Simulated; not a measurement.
# KZnF3 (Pm-3m): Sb_Zn-S_F, q = 0, part 2 of 2

Wanted: the geometry of Sb_Zn-S_F at charge 0 in KZnF3 (Pm-3m), and the states that it brings. We take a cell of 40 host atoms with 1 Zn and 1 F taken out and 1 Sb and 1 S put in.

Plane-wave PAW DFT, PBEsol; relaxation and single points of a defect supercell.

So far: The structure; Relaxing the atoms, PBEsol.

## Step 2: Relaxing the atoms, PBEsol (continued)

Level of this step: plane-wave PAW DFT, PBEsol; relaxation of all atoms of a defect supercell.

The steps of the relaxation:

```
step  energy less that of the first step (eV)  largest force component (eV/Å)
   1                                   0.0000                          9.1861
   2                                  -2.3120                          2.7116
   3                                  -3.0205                          0.7132
   4                                  -3.2413                          0.5781
   5                                  -3.4478                          0.5175
   6                                  -3.6492                          0.5651
   7                                  -3.7990                          0.3542
   8                                  -3.8878                          0.0429
   9                                  -3.8878                          0.0431
  10                                  -3.8891                          0.1774
  11                                  -3.8930                          0.1249
  12                                  -3.8948                          0.2817
  13                                  -3.9040                          0.0972
  14                                  -3.9103                          0.0508
  15                                  -3.9118                          0.0387
  16                                  -3.9120                          0.0270
  17                                  -3.9121                          0.0124
```

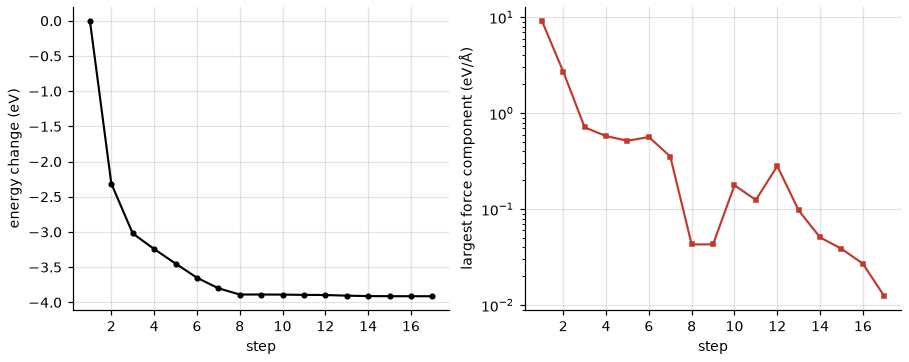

Energy and largest force along the relaxation.

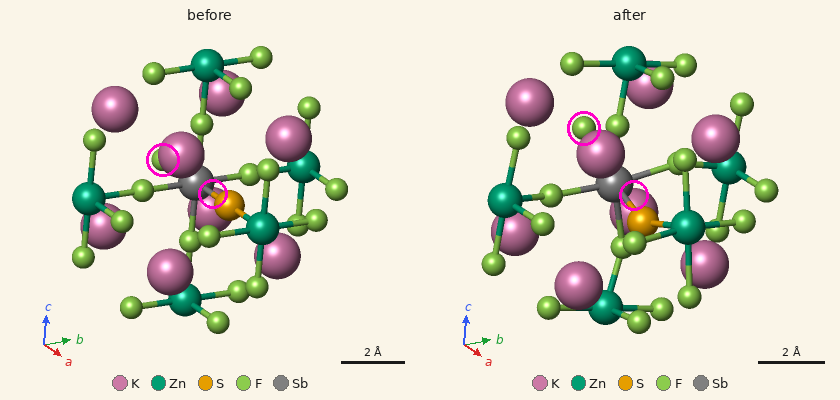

Before and after: the atoms that start within 5 Å of the centre. F23, which moves most, is ringed if it is among them. A ring with no atom in it marks the empty centre.

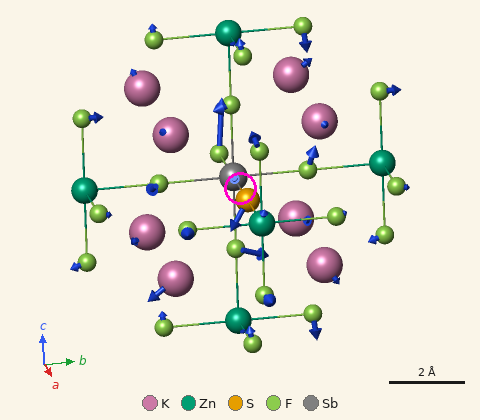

Displacements in the relaxation from the typed sites near the centre, exaggerated, the mean shift taken out; the longest in the cell stands for 0.97 Å. A ring marks the centre wherever it is empty.

The atoms that moved most (Å, from the sites as typed, ahead of the random displacement, the mean shift of all atoms taken out):

```
atom      dx      dy      dz  length
 F23  -0.246   0.126   0.927   0.968
 F25  -0.203   0.581  -0.248   0.664
  S3   0.042  -0.276  -0.445   0.525
  F5   0.508   0.028   0.030   0.509
 F34   0.125   0.104   0.420   0.450
 F24  -0.348  -0.112  -0.251   0.444
  K1  -0.019  -0.347  -0.264   0.436
 F10  -0.363  -0.042   0.201   0.417
```

The relaxed structure:

```xyz
40
Lattice="8.1038 0.0000 0.0000 0.0000 8.1038 0.0000 0.0000 0.0000 8.1038" Properties=species:S:1:pos:R:3 pbc="T T T"
K    -0.0228   -0.3466   -0.2626
Zn    2.0975    2.0399    2.1746
S     0.0380    1.7510    1.5820
F     2.4002   -0.0666    2.0636
F     2.5299    2.0544    0.0316
K     0.0829   -0.0744    4.1108
Zn    2.0408    2.0132    6.1845
F    -0.0159    1.9917    6.3133
F     2.0197   -0.0410    6.1338
F     1.6590    1.9844    4.2539
K     0.0583    4.1536   -0.1480
Zn    2.0585    6.1054    2.0217
F     0.0049    6.1942    2.0056
F     2.0175    4.1270    2.0500
F     1.9902    6.0722   -0.0301
K     0.1305    4.0675    4.0680
Zn    2.0191    6.0667    6.0578
F    -0.0023    6.0215    5.9590
F     2.0265    4.0694    6.1097
F     2.0429    6.1017    4.0674
K     3.9544   -0.1144   -0.1176
Sb    5.8821    2.0764    1.9291
F     3.8018    2.1530    2.9544
F     5.7257   -0.1117    1.7757
F     5.8712    2.6081   -0.2464
K     3.9972   -0.0617    4.1863
Zn    6.0816    2.0516    6.0052
F     4.0627    2.0178    5.8693
F     6.0381   -0.0070    6.2586
F     6.2484    1.7382    4.0406
K     3.9124    4.2127   -0.0847
Zn    6.0874    6.0838    2.0164
F     4.0878    5.8578    1.9666
F     6.1990    4.1570    2.4472
F     6.1251    5.8596   -0.0520
K     3.9825    4.2682    4.1731
Zn    6.0724    6.0638    6.0170
F     4.0482    6.0780    6.1060
F     6.1195    4.0922    5.6794
F     6.0412    6.3783    4.0366
```

The largest force component ends at 0.0124 eV/Å, within the tolerance of 0.02 eV/Å. The energy fell by 3.91 eV, counted from the randomly displaced start.

The atoms nearest to the centre after the run:

```
atom  distance (Å)
  S3         1.174
Sb22         1.214
 F30         2.203
 F34         2.348
 F24         2.549
 F25         2.644
 K16         3.106
 Zn2         3.114
  K6         3.156
```

## Step 3: Single point on the relaxed structure

This run also reports how far each state near the gap is spread.

Input file q0.point/input.yaml:

```yaml
crystal:
  checkpoint: "../q0.relax.run"
  host: checkpoint
basis:
  ecutwfc: 420
  xc_grid: 2
hamiltonian:
  xc: pbesol
kpoints:
  mp_grid: { grid: [1, 1, 1], shift: [0.25, 0.25, 0.25] }
scf:
  occupations: { method: fixed }
  max_iter: 80
output:
  forces: true
  eigenvalues: true
  charged_corrections:
    epsilon: 2.43
    static_epsilon: 9.94
    defect_position: [0.875, 0.25, 0.25]
  eigenstates: { localisation: true }
  populations: true
  band_densities: [{ bands: [v1, v1] }, { bands: [c1, c1] }]
  write_density: true
  write_potential: true
  volumetric_format: npy
checkpoint:
  read: "../q0.relax.run"
  write: "../q0.point.run"
  compress: false
  write_wavefunctions: false
  write_every: 100000
```

Run with:

```sh
$ dft run input.yaml --threads 2 --pin off --max-ram 3768MiB --backend cpu --events-out ev --progress --plain --runs-dir out
```

Numbers of over 12 decimals in the logs are rounded to 6 here.

The log of the run:

```text
[...]
crystal.checkpoint: the structure is that of <dir>, a `relax` run, at its step 17: its result, under pbesol at a charge of 0 e; 40 atoms read, 0 with a starting moment; crystal.structure_sha256 for this input is
[...]
Crystal: 40 atoms, lattice volume = 532.195 Å³
Basis set: ecut = 420 eV, 10395 PW (Γ), exchange–correlation on 120×120×120 points (8 copies of the dense FFT grid, shifted against one another)
Bands: 209, of which v1, the nominal top of the filled ones, is band 169 counted from 1 (168 counted from 0)
Symmetry: 1 space group operations
[...]
k-points: 1
[...]
Stability of the state it starts from, as read at its close in the unpolarized treatment: not read negative (Ritz values of 1 − χ₀K, real part plus size of imaginary part, from 1.1 to 1.6, by its mixing steps under no symmetry)
[...]
SCF iter   1: F=—  HF=-60829.399191 eV  |F-HF|=—  |Δ(HF+E_count)|=         —  Δρ=3.63e-6  dr2=5.97e-8  ethr=5.58e-11  ⟨swp⟩=3.0  Hψ=515  notcnv=0
[...]
SCF iter   2: F=-60829.399191 eV  HF=-60829.399191 eV  |F-HF|=3.48e-9  |Δ(HF+E_count)|=   8.91e-9  Δρ=1.64e-6  dr2=1.81e-8  ethr=1.76e-11  ⟨swp⟩=8.0  Hψ=1249  notcnv=0
SCF 1 converged in 2 iterations: F = -60829.399191 eV  dr2 = 1.81e-8
[...]
SCF converged after 2 iterations
Free energy (F): -60829.399191 eV
[...]
Internal energy: -60829.399191 eV  (E = F + TS)
E sigma→0 (E₀):  -60829.399191 eV
Fermi energy:    5.752527 eV
[...]
--- Forces (eV/Å), atoms counted from 1 ---
  atom   1  K     -0.00007476     0.00377358     0.00085687
  atom   2  Zn     0.01183079     0.00058023     0.00180546
  atom   3  S     -0.00772798     0.00166776    -0.00397924
  [... 2 atoms left out ...]
  atom   6  K     -0.00415406     0.00566784    -0.00155062
  [... 4 atoms left out ...]
  atom  11  K     -0.00284752    -0.00236798     0.00111687
  [... 4 atoms left out ...]
  atom  16  K     -0.00319595    -0.00246193    -0.00041429
  [... 5 atoms left out ...]
  atom  22  Sb    -0.00152283    -0.00353547     0.01048340
  [... 1 atom left out ...]
  atom  24  F      0.00272148    -0.00379640    -0.00079277
  atom  25  F      0.00048101     0.00041287     0.00140749
  [... 4 atoms left out ...]
  atom  30  F      0.00177412    -0.00038527     0.00069081
  [... 3 atoms left out ...]
  atom  34  F     -0.00038917     0.00250977    -0.00245332
  [... 6 atoms left out ...]
  max |Σ_I F_I| component: 7.34e-5 eV/Å
--- Band table (eV) ---
[...]
--- Löwdin populations: 40 sites ---
  site symbol       q [e]
     0      K      8.2171
     1     Zn     10.5111
     2      S      6.7629
  [... 2 atoms left out ...]
     5      K      8.2130
  [... 4 atoms left out ...]
    10      K      8.2150
  [... 4 atoms left out ...]
    15      K      8.2068
  [... 5 atoms left out ...]
    21     Sb     13.5933
  [... 1 atom left out ...]
    23      F      7.6261
    24      F      7.6373
  [... 4 atoms left out ...]
    29      F      7.6141
  [... 3 atoms left out ...]
    33      F      7.6161
  [... 6 atoms left out ...]
  spilling = 0.004923 (of n_electrons = 338.000000)
--- Band densities, each state counted as filled ---
  window                                       electrons  max residual (eV)  cut levels
  bands: [v1, v1]                               2.000000             2.4e-9           0
  bands: [c1, c1]                               2.000000             8.3e-5           0
```

Elapsed: 11 s, on 2 threads of Arm Neoverse V1, shared host; peak memory 0.9 GiB.

States next to the filling edge at the first k-point, on the run's own zero (eigenstates.tsv). The participation number counts the atoms that a state is spread over, of 40; bands count from 0.

```
spin  band  energy (eV)  occupation  participation  largest share on  share
both   163        4.203        2.00           16.2              Zn17   0.12
both   164        4.303        2.00           16.7              Zn12   0.13
both   165        4.360        2.00           13.3               Zn7   0.16
both   166        5.324        2.00            2.5                S3   0.63
both   167        5.508        2.00            2.0                S3   0.70
both   168        5.753        2.00            7.1              Sb22   0.25
both   169        9.460        0.00           22.9              Sb22   0.13
both   170        9.919        0.00            8.6              Sb22   0.28
both   171       10.169        0.00           12.2              Sb22   0.23
both   172       10.549        0.00           13.5              Sb22   0.18
both   173       11.179        0.00           22.6               Zn7   0.11
```

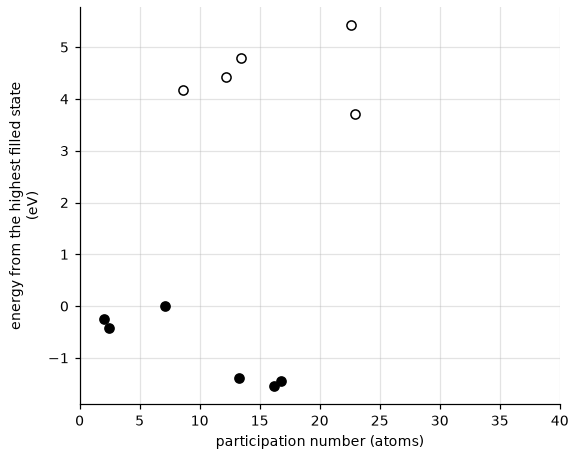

States next to the filling edge at the first k-point: energy against spread. Filled marks are occupied, open marks empty.

Under PBEsol at one point at (¼, ¼, ¼), the highest filled state is spread over 7 of 40 atoms, and the lowest empty one, 3.71 eV above it, is spread over 23 of 40 atoms.

Löwdin populations of the atoms near the centre, and their excess over far atoms of the same element, which can also hold differences between inequivalent host sites (the log counts sites from 0):

```
atom  distance from the centre (Å)  electrons  excess
  S3                          1.17      6.763       -
Sb22                          1.21     13.593       -
 F30                          2.20      7.614  -0.105
 F34                          2.35      7.616  -0.103
 F24                          2.55      7.626  -0.093
 F25                          2.64      7.637  -0.082
 K16                          3.11      8.207   0.004
 Zn2                          3.11     10.511   0.054
```

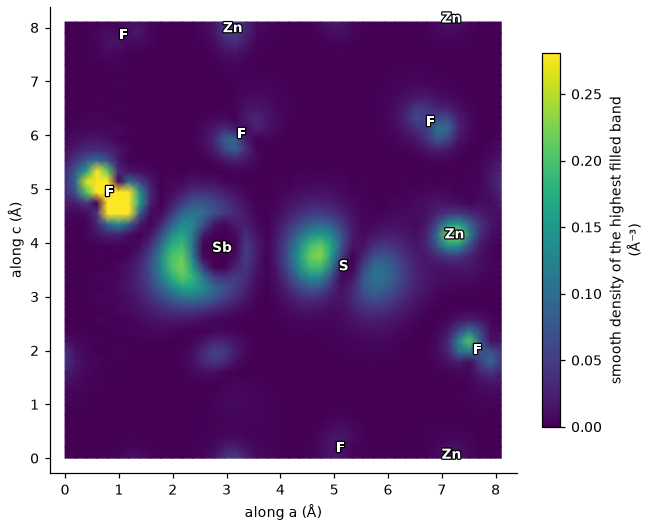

Smooth density of the highest filled band in the ac plane at fractional y = 0.250, through the centre, with atoms of Zn and S and F and Sb within 0.45 Å of it.

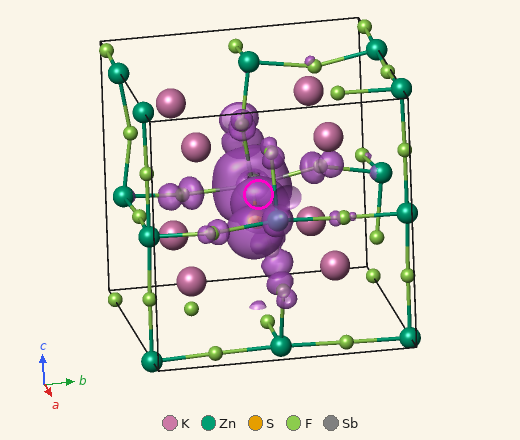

Surface of smooth density of the highest filled band = 0.026 Å⁻³, which holds about 70 % of the integral of its size. A ring marks the centre wherever it is empty.

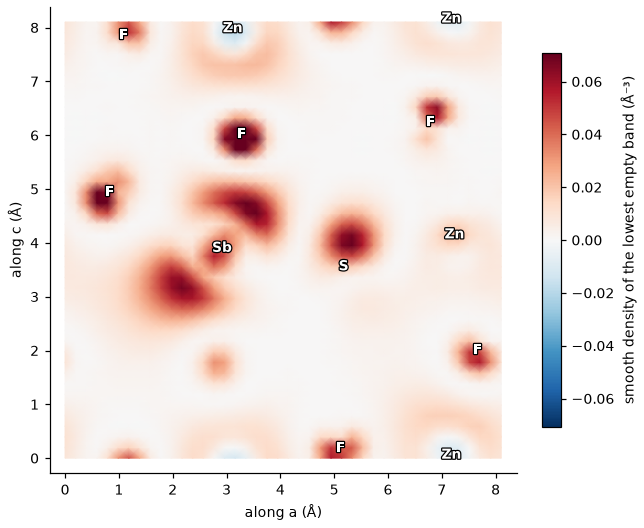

Smooth density of the lowest empty band in the ac plane at fractional y = 0.250, through the centre, with atoms of Zn and S and F and Sb within 0.45 Å of it.

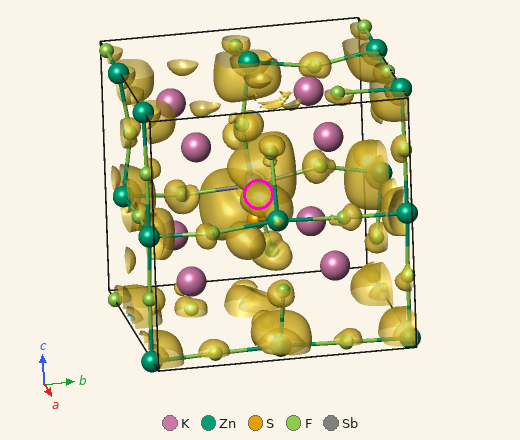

Surfaces of smooth density of the lowest empty band = ±0.011 Å⁻³, which hold about 50 % of the integral of its size. The two colours are the two signs. A ring marks the centre wherever it is empty.

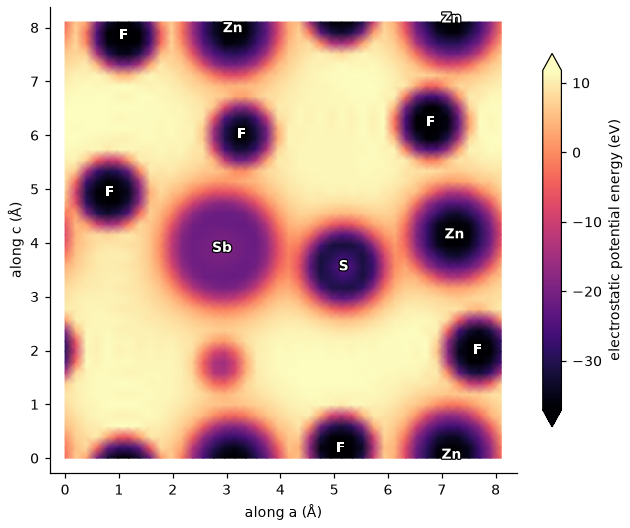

Electrostatic potential energy in the ac plane at fractional y = 0.250, through the centre, with atoms of Zn and S and F and Sb within 0.45 Å of it. With pseudopotentials it is smooth inside the atoms' cores, unlike the true potential.

From the caveats of place-levels on the PBEsol run of this state at one point at (¼, ¼, ¼), each cut to its opening words:

- charge 0: its alignment with the host at atomic sites is doubtful: the mean over the far sites moves by +0.1550 eV from their farther parts to their nearer, more than [...]
- charge 0: its displacements don't fall off away from the defect: farther atoms stand 0.061 Å off the host's places

## Step 4: Summary of results

| Property | Result |
| --- | --- |
| charge | 0 |
| total moment | none, the run has no spin polarisation |
| energy gained in the first finished relaxation of this state as set up | 3.91 eV, from the randomly displaced start |
| largest displacement from the ideal sites | 0.97 Å |
| atoms nearest to the centre | S 1.17, Sb 1.21, F 2.20, F 2.35, F 2.55, F 2.64 Å |
| highest filled state at the first k-point | spread over 7 of 40 atoms |
| lowest empty state at the first k-point | 3.71 eV above it, spread over 23 of 40 atoms |

What this shows: At charge 0 the cell relaxes by 3.91 eV from its start (a figure that depends in part on that start) in its first finished relaxation; after the last one (PBEsol) atoms stand up to 0.97 Å from the ideal sites; at the first k-point the highest filled state is spread over 7 of 40 atoms and the lowest empty one lies 3.71 eV above it. place-levels (PBEsol) holds charge 0 at 0 μB, and puts (+1/0) at 1.34 eV and (0/−1) at 4.35 eV (with band filling) above the valence top, with a gap of 3.71 eV. The energy fell by 3.912 eV from the randomly displaced start; against the sites as typed, F23 ends farthest off, by 0.97 Å, once the mean shift is taken out. Keep in mind: one k-point off the zone centre stands for the whole zone; the images are only 8.1 Å apart; PBEsol makes the gap too small and tends to spread out bound carriers; spin–orbit coupling, which can matter with heavy atoms, is left out.

[Logs are printed without paths, hosts, clocks, repeated set-up lines and the standing remarks that a program may print on its own settings, such as how far it seeks lower states.]

[Hosts, paths, dates, database ids (printed as entryN), source tags and the programs' standing remarks are cut or masked in the printed files.]

[A defect's name tells the site on which it was built; relaxed atoms can leave that site.]

[For some hosts the program warned that the k-mesh of the response run may be too coarse for force constants and the static dielectric constant; such warnings are not shown here.]
